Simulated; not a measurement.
# Charge state −1 of Te_N in GaN (F-43m), part 2 of 2

Aim: the structure, spin and electronic states of Te_N in GaN (F-43m) with charge −1. The model is a cell of 54 host atoms with 1 N taken out and 1 Te put in.

Plane-wave PAW DFT, r2SCAN; relaxation and single points of a defect supercell at fixed charge in a uniform background.

So far: The starting structure; Geometry, r2SCAN.

### Step 3. Single point

Level of this step: plane-wave PAW DFT, r2SCAN; single point of a charged defect supercell on the structure relaxed with r2SCAN; PAW set soft_1.

This run also reports how far each state near the gap is spread.

File qm1.point/input.yaml:

```yaml
crystal:
  checkpoint: "../qm1.relax.run"
  host: checkpoint
total_charge: -1
basis:
  ecutwfc: 500
  xc_grid: 2
hamiltonian:
  xc: r2scan
  pseudopotentials: { kind: paw, paw: { folder: soft_1 } }
kpoints:
  mp_grid: { grid: [2, 2, 2], shift: [0.5, 0.5, 0.5] }
scf:
  occupations: { method: fixed }
  max_iter: 100
output:
  forces: true
  eigenvalues: true
  charged_corrections:
    epsilon: 6.0
    static_epsilon: 10.56
    defect_position: [0.416667, 0.416667, 0.416667]
  eigenstates: { localisation: true }
  populations: true
  band_densities: [{ bands: [v1, v1] }, { bands: [c1, c1] }]
  write_density: true
  write_potential: true
  volumetric_format: npy
checkpoint:
  read: "../qm1.relax.run"
  write: "../qm1.point.run"
  compress: false
  write_wavefunctions: false
  write_every: 100000
```

Started as:

```console
$ dft run input.yaml --threads 4 --pin off --max-ram 15073MiB --backend cpu --events-out ev --progress --plain --runs-dir out
```

Numbers of over 12 decimals in the logs are rounded to 6 here.

Log:

```text
[...]
crystal.checkpoint: the structure is that of <dir>, a `relax` run, at its step 13: its result, under r2scan at a charge of -1 e; 54 atoms read, 0 with a starting moment; crystal.structure_sha256 for this input is
[...]
Crystal: 54 atoms, lattice volume = 614.353 Å³
Basis set: ecut = 500 eV, 15593 PW (Γ), exchange–correlation on 144×144×144 points (8 copies of the dense FFT grid, shifted against one another)
Bands: 303, of which v1, the nominal top of the filled ones, is band 249 counted from 1 (248 counted from 0)
Symmetry: 1 space group operations
[...]
k-points: 4 of 8 (time reversal used)
[...]
Stability of the state it starts from, as read at its close in the unpolarized treatment: not read negative (Ritz values of 1 − χ₀K, real part plus size of imaginary part, from 1.1 to 1.9, by its mixing steps under no symmetry)
[...]
SCF iter   1: F=—  HF=-119351.579451 eV  |F-HF|=—  |Δ(HF+E_count)|=         —  Δρ=1.15e-6  dr2=7.39e-9  dr2_τ=4.71e-10  ethr=4.70e-12  ⟨swp⟩=3.0  Hψ=2991  notcnv=0
[...]
SCF iter   2: F=-119351.579451 eV  HF=-119351.579451 eV  |F-HF|=2.01e-9  |Δ(HF+E_count)|=   3.32e-9  Δρ=7.33e-7  dr2=3.25e-9  dr2_τ=5.89e-11  ethr=1.48e-12  ⟨swp⟩=7.0  Hψ=6617  notcnv=0
SCF 1 converged in 2 iterations: F = -119351.579451 eV  dr2 = 3.25e-9
[...]
SCF converged after 2 iterations
Free energy (F): -119351.579451 eV
[...]
Internal energy: -119351.579451 eV  (E = F + TS)
E sigma→0 (E₀):  -119351.579451 eV
Fermi energy:    12.835863 eV
[...]
--- Forces (eV/Å), atoms counted from 1 ---
  atom   1  Ga     0.00031320    -0.00352362    -0.00124725
  atom   2  N      0.00076333    -0.00069431     0.00157216
  [... 9 atoms left out ...]
  atom  12  N      0.00054900     0.00093528    -0.00259082
  [... 11 atoms left out ...]
  atom  24  N     -0.00263709     0.00055827    -0.00281584
  [... 2 atoms left out ...]
  atom  27  Ga     0.00102928    -0.00219574    -0.00258533
  atom  28  Te     0.00172909     0.00002369     0.00336656
  atom  29  Ga    -0.00029604    -0.00270431     0.00589298
  [... 2 atoms left out ...]
  atom  32  N      0.00090351    -0.00055479    -0.00119283
  atom  33  Ga    -0.00503394     0.00063250     0.00134883
  [... 6 atoms left out ...]
  atom  40  N     -0.00263734    -0.00191104    -0.00040287
  [... 3 atoms left out ...]
  atom  44  N     -0.00200873     0.00081895     0.00121698
  atom  45  Ga     0.00460446    -0.00186285    -0.00494820
  [... 9 atoms left out ...]
  max |Σ_I F_I| component: 5.15e-3 eV/Å
--- Charged-cell corrections in eV (Makov–Payne, q = -1.000 e, ε = 6.000 of the electrons, 10.560 with the ions) ---
[...]
E_corr1          = +0.407697  (monopole, q²α_M/2εL)
  F Makov-Payne    = n/a  (the rows are of the electrons' constant alone; dft place-levels tells what screens the charge)
[...]
--- Band table (eV) ---
[...]
[... further k-points left out ...]
--- Löwdin populations: 54 sites ---
  site symbol       q [e]
     0     Ga     12.1850
     1      N      5.8175
  [... 9 atoms left out ...]
    11      N      5.8243
  [... 11 atoms left out ...]
    23      N      5.8244
  [... 2 atoms left out ...]
    26     Ga     12.6039
    27     Te     15.5678
    28     Ga     12.4021
  [... 2 atoms left out ...]
    31      N      5.8243
    32     Ga     12.4022
  [... 6 atoms left out ...]
    39      N      5.8243
  [... 3 atoms left out ...]
    43      N      5.8243
    44     Ga     12.4021
  [... 9 atoms left out ...]
  spilling = 0.001842 (of n_electrons = 498.000000)
--- Band densities, each state counted as filled ---
  window                                       electrons  max residual (eV)  cut levels
  bands: [v1, v1]                               2.000000             1.6e-9           0
  bands: [c1, c1]                               2.000000             3.1e-5           0
```

Elapsed: 66 s, on 4 threads of Arm Neoverse V1, shared host; peak memory 4.4 GiB.

States next to the filling edge at the first k-point, on the run's own zero (eigenstates.tsv). The participation number counts the atoms that a state is spread over, of 54; bands count from 0.

```tsv
spin	band	energy (eV)	occupation	participation	largest share on	share
both	243	9.670	2.00	29.4	Te28	0.05
both	244	9.671	2.00	29.5	Te28	0.05
both	245	10.128	2.00	8.1	Te28	0.27
both	246	10.326	2.00	12.4	Te28	0.20
both	247	10.326	2.00	12.4	Te28	0.20
both	248	12.414	2.00	23.6	Ga27	0.14
both	249	13.209	0.00	37.1	Ga27	0.09
both	250	14.343	0.00	34.3	Ga45	0.08
both	251	14.345	0.00	34.7	Ga33	0.09
both	252	14.372	0.00	48.6	Ga1	0.03
both	253	14.802	0.00	40.8	Ga35	0.05
```

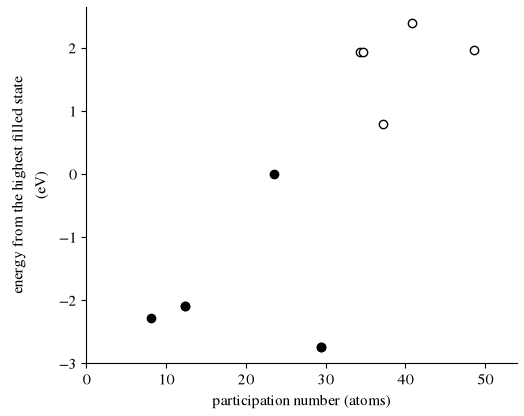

States next to the filling edge at the first k-point: energy against spread. Filled marks are occupied, open marks empty.

Under r2SCAN at the first k-point of a 2×2×2 shifted mesh, the highest filled state is spread over 24 of 54 atoms, and the lowest empty one, 0.79 eV above it, is spread over 37 of 54 atoms.

Valence electrons by atom (Löwdin), nearest atoms first, with the excess over far atoms of the same element, which can also hold differences between inequivalent host sites (the log counts sites from 0):

```tsv
atom	distance from the centre (Å)	electrons	excess
Te28	0.20	15.568	-
Ga45	2.32	12.402	0.208
Ga29	2.32	12.402	0.208
Ga33	2.33	12.402	0.208
Ga27	2.70	12.604	0.409
N40	3.23	5.824	0.004
N24	3.23	5.824	0.004
N44	3.24	5.824	0.004
```

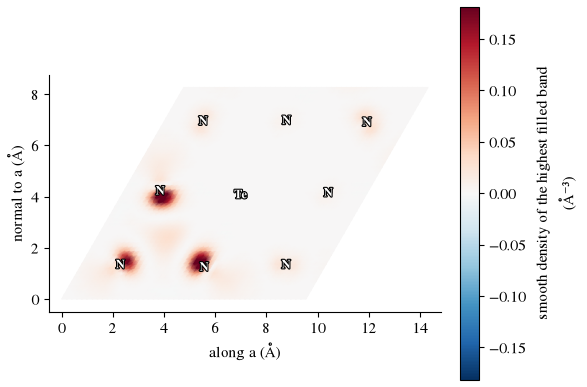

Smooth density of the highest filled band in the ac plane at fractional y = 0.417, through the centre, with atoms of N and Te within 0.45 Å of it.

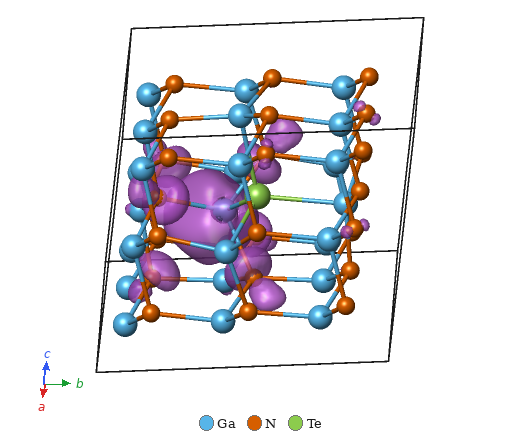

Surfaces of smooth density of the highest filled band = ±0.023 Å⁻³, which hold about 50 % of the integral of its size. The two colours are the two signs.

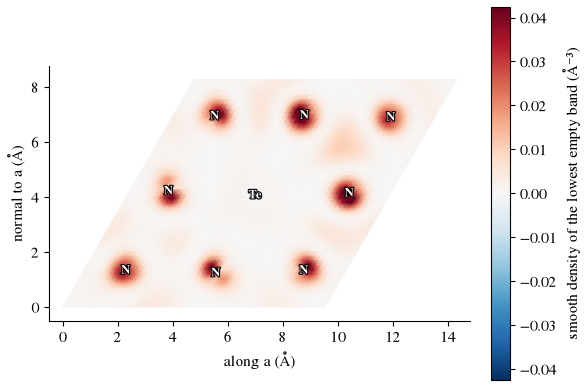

Smooth density of the lowest empty band in the ac plane at fractional y = 0.417, through the centre, with atoms of N and Te within 0.45 Å of it.

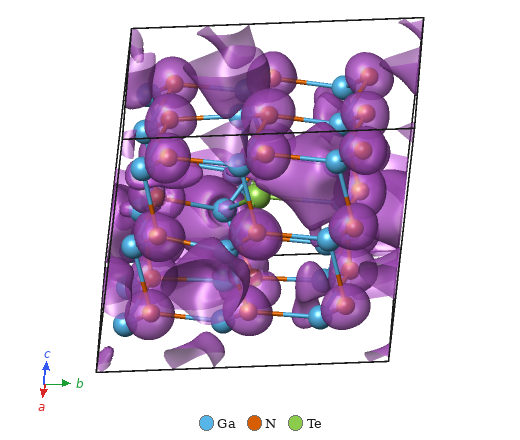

Surfaces of smooth density of the lowest empty band = ±0.006 Å⁻³, which hold about 50 % of the integral of its size. The two colours are the two signs.

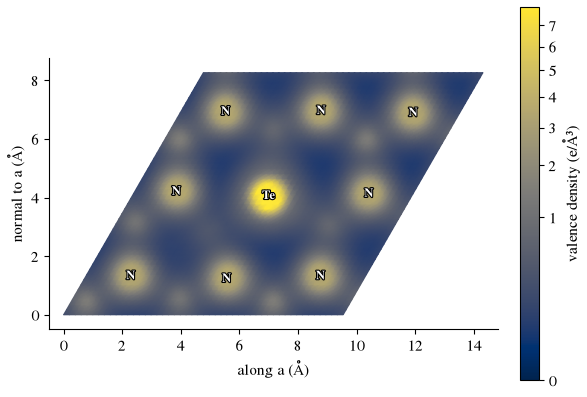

Valence density in the ac plane at fractional y = 0.417, through the centre, with atoms of N and Te within 0.45 Å of it. It is the smooth field of the valence electrons, not physical close to the nuclei. The colour scale is stretched toward low values.

From the caveats of place-levels on the r2SCAN run of this state at a 2×2×2 shifted mesh, each cut to its opening words:

- charge −1: it parts from the run at its places by a charge that spreads by about 1.6 Å along one vector (1.3 Å or more is wide), by its potential at epsilon 6, taken for [...]
- charge −1: a band-filling correction moves a carrier to the host's band edge, which changes its energy by -1.066 eV
- charge −1: its alignment with the host at atomic sites is doubtful: the mean over the far sites moves by +0.1373 eV from their farther parts to their nearer, more than [...]

### Step 4. What came out

```yaml
charge: −1
total_moment: none, the run has no spin polarisation
energy_gained_in_the_first_finished_relaxation_of_this_state_as_set_up: 14.15 eV, from the randomly displaced start
largest_displacement_from_the_ideal_sites: 0.74 Å
neighbours_of_te28: Ga 2.40, Ga 2.40, Ga 2.40, Ga 2.50, N 3.11, N 3.11, N 3.11 Å
move_of_te28_off_its_site: 0.19 Å
highest_filled_state_at_the_first_k_point: spread over 24 of 54 atoms
lowest_empty_state_at_the_first_k_point: 0.79 eV above it, spread over 37 of 54 atoms
```

At charge −1 the cell relaxes by 14.15 eV from its start (a figure that depends in part on that start) in its first finished relaxation; after the last one (r2SCAN) atoms stand up to 0.74 Å from the ideal sites; at the first k-point the highest filled state is spread over 24 of 54 atoms and the lowest empty one lies 0.79 eV above it. place-levels (r2SCAN) holds charge −1 at 0 μB (lowest) and 2 μB (0.32 eV over the lowest), and puts (0/−1) at 2.96 eV (with band filling) above the valence top, with a gap of 2.17 eV. The energy fell by 14.148 eV from the randomly displaced start; against the sites as typed, Ga27 ends farthest off, by 0.74 Å, once the mean shift is taken out. Against a neutral run at the same places, place-levels reads the difference in charge as wide (1.62 Å where it is widest against the cell, wide from 1.35 Å); the carrier so read can be that of either run. Under r2SCAN at a 2×2×2 shifted mesh, the place-levels run that reads this state adds a band-filling term of -1.07 eV, which it does where it finds carriers beyond a band edge of the host. What this leaves open: r2SCAN makes the gap too small and tends to spread out bound carriers; spin–orbit coupling, which can matter with heavy atoms, is left out.

[Logs are printed without paths, hosts, clocks, repeated set-up lines and the standing remarks that a program may print on its own settings, such as how far it seeks lower states.]

[Hosts, paths, dates, database ids (printed as entryN), source tags and the programs' standing remarks are cut or masked in the printed files.]

[A defect's name tells the site on which it was built; relaxed atoms can leave that site.]

[For some hosts the program warned that the k-mesh of the response run may be too coarse for force constants and the static dielectric constant; such warnings are not shown here.]
